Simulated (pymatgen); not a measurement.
# Powder pattern of CdI₂

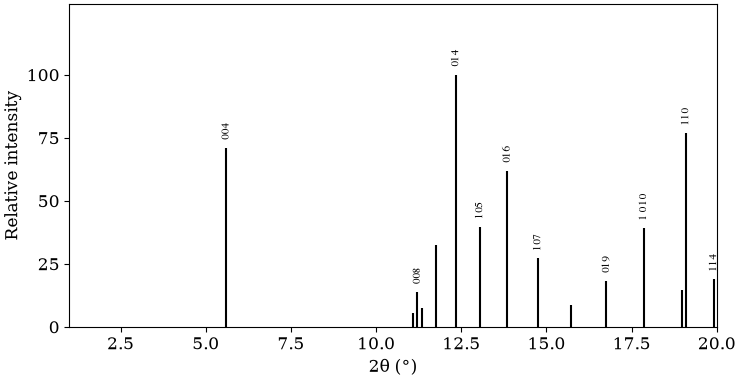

CdI₂ (space group P3̄m1, No. 164); a = 4.286 Å and c = 29.107 Å (computed by DFT). The X-ray powder pattern was calculated from the crystal structure from 1° to 20° for Mo Kα radiation (0.7107 Å) (kinematic theory, neutral, spherical atoms, B factors of 0.4 to 0.5 Å²). Lines under 2 % of the strongest are left out.

The strongest line is (014) at 2θ = 12.34°, which by Bragg's law belongs to a spacing of 3.307 Å. The next strongest, (110) at 19.09°, reaches 77 % of it. The lines (004) and (008) are orders of reflection by the same planes, stacked along the long c axis. Towards low angles the pattern ends with (004) at 5.60°, from planes 7.277 Å apart.

The nine strongest lines:

| 2θ (°) | d (Å) | hkl | planes | relative intensity |
| --- | --- | --- | --- | --- |
| 5.60 | 7.277 | 004 | 2 | 71 |
| 11.77 | 3.467 | 103 | 12 | 33 |
| 12.34 | 3.307 | 014 | 12 | 100 |
| 13.04 | 3.130 | 105 | 12 | 40 |
| 13.85 | 2.948 | 016 | 12 | 62 |
| 14.75 | 2.769 | 107 | 12 | 27 |
| 17.85 | 2.291 | 1 0 10 | 12 | 39 |
| 19.09 | 2.143 | 110 | 6 | 77 |
| 19.91 | 2.056 | 114 | 12 | 19 |

The run (pymatgen, X-ray powder pattern, CdI2) took 2.2 s on 1 thread of Arm Neoverse N1, shared host.
